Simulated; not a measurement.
# ZrH: a two-dimensional strain map, part 2 of 3

This session takes ZrH and sets out to map the energy over biaxial and axial strain.

DFT r2SCAN, scalar-relativistic, plane waves, PAW.

## Step 13: p = -0.080, q = 0.040

input.yaml

```yaml
crystal:
  lattice:
    - [2.9833683626, 0.0, 0.0]
    - [0.0, 2.9833683626, 0.0]
    - [0.0, 0.0, 5.14592]
  atoms:
    - { symbol: Zr, position: [0.0, 0.5, 0.0] }
    - { symbol: Zr, position: [0.5, 0.0, 0.5] }
    - { symbol: H, position: [0.0, 0.0, 0.75] }
    - { symbol: H, position: [0.0, 0.0, 0.25] }
basis:
  ecutwfc: 500
kpoints:
  mp_grid: { grid: [14, 14, 10] }
hamiltonian:
  xc: r2scan
scf:
  occupations: { method: gaussian, width: 0.15 }
output:
  forces: true
  stress: true
  eigenvalues: true
```

Started as:

```sh
$ dft run input.yaml --threads 1 --pin off --max-ram 2560MiB --backend cpu --events-out ev --progress --plain --runs-dir out
```

Output, cut to the lines that bear on the results:

```text
Warning: RAYON_NUM_THREADS=1 ignored (pool sized by the plan → 1); use --threads N
[...]
Pseudopotentials: kind: paw
Pseudopotential: Zr, paw, valence charge 12, recommended cutoff 500 eV (meta_gga), Zr.paw
Pseudopotential: H, paw, valence charge 1, recommended cutoff 500 eV (meta_gga), H.paw
Functional definition: r2SCAN
[...]
Crystal: 4 atoms, lattice volume = 45.801 Å³
[...]
  atom   4  H      0.00000000     0.00000000     0.00000000
[...]
--- Stress (GPa, compression-positive) ---
       22.020939       0.000000       0.000000
        0.000000      22.020939       0.000000
        0.000000       0.000000      11.802169
  P = ⅓ Tr σ = 18.6147 GPa (186.147 kbar)
--- Band table (eV; the first three rows and the last of 216) ---
  k-point 0: bands = ["-35.4883", "-35.3428", "-13.4066", "-12.4021", "-12.4021", "-12.3918", "-12.1834", "-12.1834", "5.5595", "10.5911", "11.3307", "11.6716", "14.2529", "16.3437", "16.4353", "16.4353", "19.9752"]
[...]
```

Wall time 11 s (1 thread of Oxide Virtual Turin-like (Zen 5), shared host); peak memory 0.61 GiB.

## Step 14: p = -0.040, q = -0.080

Edit input.yaml of step 13 so:

```diff
@@ -2,5 +2,5 @@
   lattice:
-    - [2.9833683626, 0.0, 0.0]
-    - [0.0, 2.9833683626, 0.0]
-    - [0.0, 0.0, 5.14592]
+    - [3.1130800306, 0.0, 0.0]
+    - [0.0, 3.1130800306, 0.0]
+    - [0.0, 0.0, 4.55216]
   atoms:
```

Started as:

```sh
$ dft run input.yaml --threads 1 --pin off --max-ram 2560MiB --backend cpu --events-out ev --progress --plain --runs-dir out
```

Output, cut to the lines that bear on the results:

```text
[...]
SCF converged after 7 iterations
Free energy (F): -8423.235364 eV
[...]
E sigma→0 (E₀):  -8423.225528 eV
Entropy (-TS):   -0.019672 eV (-4.918 meV/atom)
Fermi energy:    15.607695 eV
[...]
--- Forces (eV/Å), atoms counted from 1 ---
  atom   1  Zr     0.00000000     0.00000000     0.00000000
  atom   2  Zr     0.00000000    -0.00000000    -0.00000000
  atom   3  H     -0.00000000     0.00000000     0.00000000
[...]
--- Stress (GPa, compression-positive) ---
       26.712687       0.000000       0.000000
        0.000000      26.712687      -0.000000
        0.000000      -0.000000      33.032646
  P = ⅓ Tr σ = 28.8193 GPa (288.193 kbar)
--- Band table (eV; the first three rows and the last of 216) ---
  k-point 0: bands = ["-34.7847", "-34.5266", "-12.7938", "-11.9426", "-11.9426", "-11.5088", "-11.5067", "-11.5067", "5.7875", "11.7655", "11.7821", "12.0389", "15.8857", "16.1981", "16.1981", "18.9489", "19.5051"]
[...]
```

Wall time 14 s (1 thread of Oxide Virtual Turin-like (Zen 5), shared host); peak memory 0.56 GiB.

## Step 15: Point p = -0.040, q = 0.000

Edit input.yaml of step 14 so:

```diff
@@ -4,3 +4,3 @@
     - [0.0, 3.1130800306, 0.0]
-    - [0.0, 0.0, 4.55216]
+    - [0.0, 0.0, 4.948]
   atoms:
```

Started as:

```sh
$ dft run input.yaml --threads 1 --pin off --max-ram 2560MiB --backend cpu --events-out ev --progress --plain --runs-dir out
```

Output, cut to the lines that bear on the results:

```text
[...]
SCF converged after 8 iterations
Free energy (F): -8423.755737 eV
[...]
E sigma→0 (E₀):  -8423.746871 eV
Entropy (-TS):   -0.017732 eV (-4.433 meV/atom)
Fermi energy:    14.077335 eV
[...]
--- Forces (eV/Å), atoms counted from 1 ---
  atom   1  Zr     0.00000000    -0.00000000     0.00000000
  atom   2  Zr     0.00000000    -0.00000000    -0.00000000
  atom   3  H     -0.00000000     0.00000000     0.00000000
[...]
--- Stress (GPa, compression-positive) ---
       12.781538       0.000000       0.000000
        0.000000      12.781538      -0.000000
        0.000000      -0.000000      10.768045
  P = ⅓ Tr σ = 12.1104 GPa (121.104 kbar)
--- Band table (eV; the first three rows and the last of 216) ---
  k-point 0: bands = ["-36.3519", "-36.2024", "-14.1846", "-13.4332", "-13.4332", "-13.2438", "-13.1738", "-13.1738", "4.8460", "10.1000", "10.7146", "10.8686", "14.0067", "15.1778", "15.1778", "16.4552", "18.3898"]
[...]
```

Wall time 17 s (1 thread of Oxide Virtual Turin-like (Zen 5), shared host); peak memory 0.61 GiB.

## Step 16: Point p = -0.040, q = 0.080

Edit input.yaml of step 15 so:

```diff
@@ -4,3 +4,3 @@
     - [0.0, 3.1130800306, 0.0]
-    - [0.0, 0.0, 4.948]
+    - [0.0, 0.0, 5.34384]
   atoms:
@@ -22 +22,5 @@
   eigenvalues: true
+  write_density: true
+  write_potential: true
+  elf: true
+  volumetric_format: npy
```

Started as:

```sh
$ dft run input.yaml --threads 1 --pin off --max-ram 2560MiB --backend cpu --events-out ev --progress --plain --runs-dir out
```

Output, cut to the lines that bear on the results:

```text
[...]
SCF converged after 7 iterations
Free energy (F): -8423.789616 eV
[...]
E sigma→0 (E₀):  -8423.778400 eV
Entropy (-TS):   -0.022432 eV (-5.608 meV/atom)
Fermi energy:    12.755478 eV
[...]
--- Forces (eV/Å), atoms counted from 1 ---
  atom   1  Zr     0.00000000     0.00000000     0.00000000
  atom   2  Zr     0.00000000    -0.00000000    -0.00000000
  atom   3  H     -0.00000000     0.00000000    -0.00000000
[...]
--- Stress (GPa, compression-positive) ---
        4.092256       0.000000       0.000000
        0.000000       4.092256      -0.000000
        0.000000      -0.000000      -6.952203
  P = ⅓ Tr σ = 0.4108 GPa (4.108 kbar)
--- Band table (eV; the first three rows and the last of 216) ---
  k-point 0: bands = ["-37.7218", "-37.6368", "-15.4117", "-14.7480", "-14.7478", "-14.7478", "-14.5872", "-14.5872", "4.0433", "8.4838", "9.7280", "10.0694", "12.4339", "14.3048", "14.3400", "14.3400", "17.3428"]
[...]
```

Run time: 18 s. Hardware: 1 thread of Oxide Virtual Turin-like (Zen 5), shared host; peak memory 0.59 GiB.

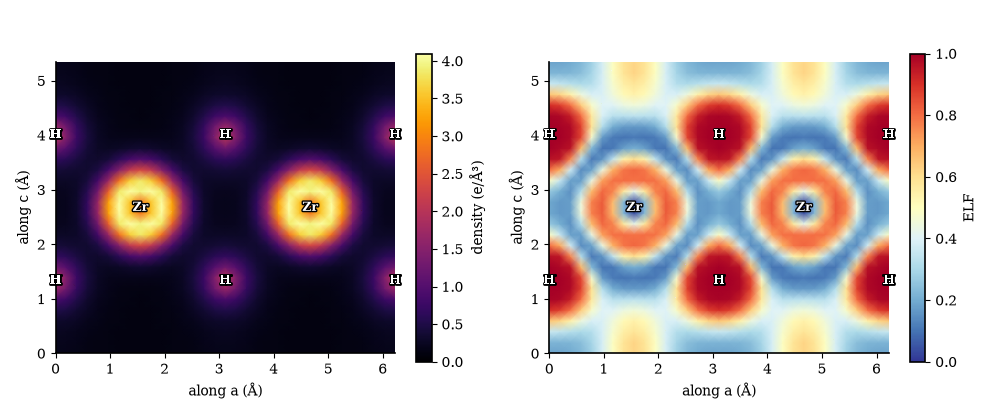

Density (left) and ELF (right) in a lattice plane of the grid's cell (edges 3.11 and 5.34 Å, at 0.000 of the third edge), which holds Zr and H. Only atoms in the plane are labelled. Both are smooth fields of the valence electrons: close to the nuclei they are not physical.

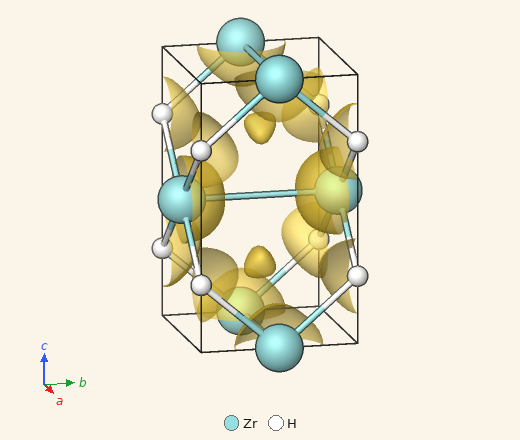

Surface of ELF = 0.64, drawn in one cell.

Outside the cores ELF peaks at 1.00 at H; 0.70 between the atoms, 2.0 Å from Zr.

## Step 17: At p = 0.000, q = -0.040

Edit input.yaml of step 16 so:

```diff
@@ -2,5 +2,5 @@
   lattice:
-    - [3.1130800306, 0.0, 0.0]
-    - [0.0, 3.1130800306, 0.0]
-    - [0.0, 0.0, 5.34384]
+    - [3.2427916985, 0.0, 0.0]
+    - [0.0, 3.2427916985, 0.0]
+    - [0.0, 0.0, 4.75008]
   atoms:
@@ -22,5 +22 @@
   eigenvalues: true
-  write_density: true
-  write_potential: true
-  elf: true
-  volumetric_format: npy
```

Started as:

```sh
$ dft run input.yaml --threads 1 --pin off --max-ram 2560MiB --backend cpu --events-out ev --progress --plain --runs-dir out
```

Output, cut to the lines that bear on the results:

```text
Warning: RAYON_NUM_THREADS=1 ignored (pool sized by the plan → 1); use --threads N
[...]
Pseudopotentials: kind: paw
Pseudopotential: Zr, paw, valence charge 12, recommended cutoff 500 eV (meta_gga), Zr.paw
Pseudopotential: H, paw, valence charge 1, recommended cutoff 500 eV (meta_gga), H.paw
Functional definition: r2SCAN
[...]
Crystal: 4 atoms, lattice volume = 49.950 Å³
[...]
  atom   4  H      0.00000000     0.00000000     0.00000000
[...]
--- Stress (GPa, compression-positive) ---
        5.484537       0.000000       0.000000
        0.000000       5.484537       0.000000
        0.000000       0.000000       9.416667
  P = ⅓ Tr σ = 6.7952 GPa (67.952 kbar)
--- Band table (eV; the first three rows and the last of 216) ---
  k-point 0: bands = ["-37.1076", "-36.9565", "-14.8552", "-14.3118", "-14.3118", "-14.0006", "-13.9990", "-13.9990", "4.2147", "9.7485", "10.1680", "10.2233", "13.8594", "14.1518", "14.1518", "16.4955", "16.9904"]
[...]
```

Wall time 13 s (1 thread of Oxide Virtual Turin-like (Zen 5), shared host); peak memory 0.6 GiB.

## Step 18: At p = 0.000, q = 0.040

Edit input.yaml of step 17 so:

```diff
@@ -4,3 +4,3 @@
     - [0.0, 3.2427916985, 0.0]
-    - [0.0, 0.0, 4.75008]
+    - [0.0, 0.0, 5.14592]
   atoms:
```

Started as:

```sh
$ dft run input.yaml --threads 1 --pin off --max-ram 2560MiB --backend cpu --events-out ev --progress --plain --runs-dir out
```

Output, cut to the lines that bear on the results:

```text
[...]
SCF converged after 7 iterations
Free energy (F): -8423.887740 eV
[...]
E sigma→0 (E₀):  -8423.877776 eV
Entropy (-TS):   -0.019929 eV (-4.982 meV/atom)
Fermi energy:    12.238553 eV
[...]
--- Forces (eV/Å), atoms counted from 1 ---
  atom   1  Zr     0.00000000     0.00000000     0.00000000
  atom   2  Zr     0.00000000    -0.00000000    -0.00000000
  atom   3  H     -0.00000000     0.00000000    -0.00000000
[...]
--- Stress (GPa, compression-positive) ---
       -2.695171       0.000000       0.000000
        0.000000      -2.695171      -0.000000
        0.000000      -0.000000      -6.105322
  P = ⅓ Tr σ = -3.8319 GPa (-38.319 kbar)
--- Band table (eV; the first three rows and the last of 216) ---
  k-point 0: bands = ["-38.5078", "-38.4205", "-16.1279", "-15.6438", "-15.6438", "-15.5101", "-15.4567", "-15.4567", "3.4543", "8.1170", "9.2536", "9.3768", "12.2134", "13.2519", "13.2519", "14.3570", "15.9886"]
[...]
```

Wall time 11 s (1 thread of Oxide Virtual Turin-like (Zen 5), shared host); peak memory 0.63 GiB.

## Step 19: At p = 0.040, q = -0.080

Edit input.yaml of step 18 so:

```diff
@@ -2,5 +2,5 @@
   lattice:
-    - [3.2427916985, 0.0, 0.0]
-    - [0.0, 3.2427916985, 0.0]
-    - [0.0, 0.0, 5.14592]
+    - [3.3725033664, 0.0, 0.0]
+    - [0.0, 3.3725033664, 0.0]
+    - [0.0, 0.0, 4.55216]
   atoms:
@@ -22 +22,5 @@
   eigenvalues: true
+  write_density: true
+  write_potential: true
+  elf: true
+  volumetric_format: npy
```

Started as:

```sh
$ dft run input.yaml --threads 1 --pin off --max-ram 2560MiB --backend cpu --events-out ev --progress --plain --runs-dir out
```

Output, cut to the lines that bear on the results:

```text
[...]
SCF converged after 8 iterations
Free energy (F): -8423.818939 eV
[...]
E sigma→0 (E₀):  -8423.804395 eV
Entropy (-TS):   -0.029088 eV (-7.272 meV/atom)
Fermi energy:    13.052844 eV
[...]
--- Forces (eV/Å), atoms counted from 1 ---
  atom   1  Zr     0.00000000     0.00000000     0.00000000
  atom   2  Zr    -0.00000000    -0.00000000     0.00000000
  atom   3  H      0.00000000     0.00000000    -0.00000000
[...]
--- Stress (GPa, compression-positive) ---
        0.586072       0.000000       0.000000
        0.000000       0.586072       0.000000
        0.000000       0.000000       5.193059
  P = ⅓ Tr σ = 2.1217 GPa (21.217 kbar)
--- Band table (eV; the first three rows and the last of 216) ---
  k-point 0: bands = ["-37.7508", "-37.6004", "-15.4259", "-15.0442", "-15.0442", "-14.6718", "-14.6718", "-14.6663", "3.6668", "9.5579", "9.5725", "9.8439", "13.3455", "13.3455", "13.8130", "15.7509", "16.3776"]
[...]
```

It took 21 s on 1 thread of Oxide Virtual Turin-like (Zen 5), shared host; peak memory 0.61 GiB.

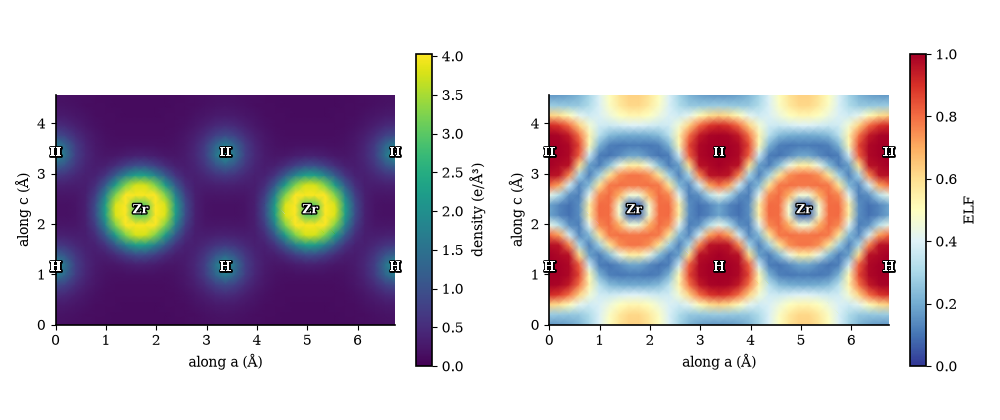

Density (left) and ELF (right) in a lattice plane of the grid's cell (edges 3.37 and 4.55 Å, at 0.000 of the third edge), which holds Zr and H. Only atoms in the plane are labelled. Both are smooth fields of the valence electrons: close to the nuclei they are not physical.

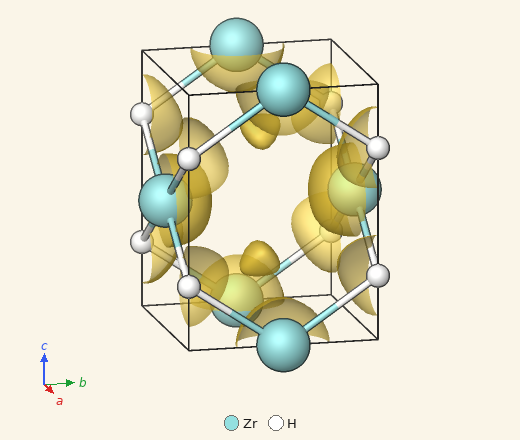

Surface of ELF = 0.67, drawn in one cell.

Maxima of ELF outside the ion cores: 1.00 at H; 0.73 between the atoms, 1.9 Å from Zr.

## Step 20: p = 0.040, q = 0.000

Edit input.yaml of step 19 so:

```diff
@@ -4,3 +4,3 @@
     - [0.0, 3.3725033664, 0.0]
-    - [0.0, 0.0, 4.55216]
+    - [0.0, 0.0, 4.948]
   atoms:
@@ -22,5 +22 @@
   eigenvalues: true
-  write_density: true
-  write_potential: true
-  elf: true
-  volumetric_format: npy
```

Started as:

```sh
$ dft run input.yaml --threads 1 --pin off --max-ram 2560MiB --backend cpu --events-out ev --progress --plain --runs-dir out
```

Output, cut to the lines that bear on the results:

```text
[...]
SCF converged after 7 iterations
Free energy (F): -8423.819072 eV
[...]
E sigma→0 (E₀):  -8423.807909 eV
Entropy (-TS):   -0.022326 eV (-5.581 meV/atom)
Fermi energy:    11.790136 eV
[...]
--- Forces (eV/Å), atoms counted from 1 ---
  atom   1  Zr     0.00000000     0.00000000     0.00000000
  atom   2  Zr     0.00000000     0.00000000     0.00000000
  atom   3  H      0.00000000     0.00000000    -0.00000000
[...]
--- Stress (GPa, compression-positive) ---
       -7.904704       0.000000       0.000000
        0.000000      -7.904704       0.000000
        0.000000       0.000000      -5.662988
  P = ⅓ Tr σ = -7.1575 GPa (-71.575 kbar)
--- Band table (eV; the first three rows and the last of 216) ---
  k-point 0: bands = ["-39.1897", "-39.1013", "-16.7472", "-16.4108", "-16.4108", "-16.1822", "-16.1789", "-16.1789", "2.9322", "7.8615", "8.7731", "8.8728", "12.0802", "12.3546", "12.3546", "14.3505", "14.7915"]
[...]
```

Run time: 12 s. Hardware: 1 thread of Oxide Virtual Turin-like (Zen 5), shared host; peak memory 0.64 GiB.

## Step 21: At p = 0.040, q = 0.080

Edit input.yaml of step 20 so:

```diff
@@ -4,3 +4,3 @@
     - [0.0, 3.3725033664, 0.0]
-    - [0.0, 0.0, 4.948]
+    - [0.0, 0.0, 5.34384]
   atoms:
```

Started as:

```sh
$ dft run input.yaml --threads 1 --pin off --max-ram 2560MiB --backend cpu --events-out ev --progress --plain --runs-dir out
```

Output, cut to the lines that bear on the results:

```text
[...]
SCF converged after 7 iterations
Free energy (F): -8423.506742 eV
[...]
E sigma→0 (E₀):  -8423.495461 eV
Entropy (-TS):   -0.022562 eV (-5.641 meV/atom)
Fermi energy:    10.648878 eV
[...]
--- Forces (eV/Å), atoms counted from 1 ---
  atom   1  Zr     0.00000000     0.00000000     0.00000000
  atom   2  Zr     0.00000000    -0.00000000     0.00000000
  atom   3  H      0.00000000     0.00000000    -0.00000000
[...]
--- Stress (GPa, compression-positive) ---
      -12.302633       0.000000       0.000000
        0.000000     -12.302633       0.000000
        0.000000       0.000000     -16.131508
  P = ⅓ Tr σ = -13.5789 GPa (-135.789 kbar)
--- Band table (eV; the first three rows and the last of 216) ---
  k-point 0: bands = ["-40.4307", "-40.3797", "-17.9031", "-17.5928", "-17.5928", "-17.4987", "-17.4535", "-17.4535", "2.3149", "6.4875", "7.9801", "8.0785", "10.6352", "11.5581", "11.5581", "12.5104", "13.8949"]
[...]
```

Run time: 12 s. Hardware: 1 thread of Oxide Virtual Turin-like (Zen 5), shared host; peak memory 0.65 GiB.

## Step 22: Point p = 0.080, q = -0.040

Edit input.yaml of step 21 so:

```diff
@@ -2,5 +2,5 @@
   lattice:
-    - [3.3725033664, 0.0, 0.0]
-    - [0.0, 3.3725033664, 0.0]
-    - [0.0, 0.0, 5.34384]
+    - [3.5022150344, 0.0, 0.0]
+    - [0.0, 3.5022150344, 0.0]
+    - [0.0, 0.0, 4.75008]
   atoms:
```

Started as:

```sh
$ dft run input.yaml --threads 1 --pin off --max-ram 2560MiB --backend cpu --events-out ev --progress --plain --runs-dir out
```

Output, cut to the lines that bear on the results:

```text
[...]
SCF converged after 7 iterations
Free energy (F): -8423.643188 eV
[...]
E sigma→0 (E₀):  -8423.627957 eV
Entropy (-TS):   -0.030462 eV (-7.615 meV/atom)
Fermi energy:    11.350577 eV
[...]
--- Forces (eV/Å), atoms counted from 1 ---
  atom   1  Zr     0.00000000     0.00000000     0.00000000
  atom   2  Zr    -0.00000000    -0.00000000     0.00000000
  atom   3  H      0.00000000     0.00000000     0.00000000
[...]
--- Stress (GPa, compression-positive) ---
      -11.398770       0.000000       0.000000
        0.000000     -11.398770       0.000000
        0.000000       0.000000      -6.975000
  P = ⅓ Tr σ = -9.9242 GPa (-99.242 kbar)
--- Band table (eV; the first three rows and the last of 216) ---
  k-point 0: bands = ["-39.7672", "-39.6790", "-17.2754", "-17.0518", "-17.0518", "-16.7690", "-16.7689", "-16.7689", "2.4802", "7.7399", "8.2553", "8.5746", "11.6419", "11.6419", "12.0296", "13.7306", "14.2270"]
[...]
```

It took 16 s on 1 thread of Oxide Virtual Turin-like (Zen 5), shared host; peak memory 0.65 GiB.

## Step 23: p = 0.080, q = 0.040

Edit input.yaml of step 22 so:

```diff
@@ -4,3 +4,3 @@
     - [0.0, 3.5022150344, 0.0]
-    - [0.0, 0.0, 4.75008]
+    - [0.0, 0.0, 5.14592]
   atoms:
```

Started as:

```sh
$ dft run input.yaml --threads 1 --pin off --max-ram 2560MiB --backend cpu --events-out ev --progress --plain --runs-dir out
```

Output, cut to the lines that bear on the results:

```text
[...]
SCF converged after 7 iterations
Free energy (F): -8423.316048 eV
[...]
E sigma→0 (E₀):  -8423.304117 eV
Entropy (-TS):   -0.023862 eV (-5.966 meV/atom)
Fermi energy:    10.261036 eV
[...]
--- Forces (eV/Å), atoms counted from 1 ---
  atom   1  Zr     0.00000000     0.00000000     0.00000000
  atom   2  Zr    -0.00000000    -0.00000000     0.00000000
  atom   3  H      0.00000000     0.00000000     0.00000000
[...]
--- Stress (GPa, compression-positive) ---
      -15.957474       0.000000       0.000000
        0.000000     -15.957474       0.000000
        0.000000       0.000000     -14.790179
  P = ⅓ Tr σ = -15.5684 GPa (-155.684 kbar)
--- Band table (eV; the first three rows and the last of 216) ---
  k-point 0: bands = ["-41.0383", "-40.9865", "-18.4622", "-18.2627", "-18.2627", "-18.0897", "-18.0847", "-18.0847", "1.8813", "6.3019", "7.5561", "7.6870", "10.5153", "10.7741", "10.7741", "12.4729", "12.8667"]
[...]
```

Wall time 18 s (1 thread of Oxide Virtual Turin-like (Zen 5), shared host); peak memory 0.68 GiB.

[end of part 2 of 3]
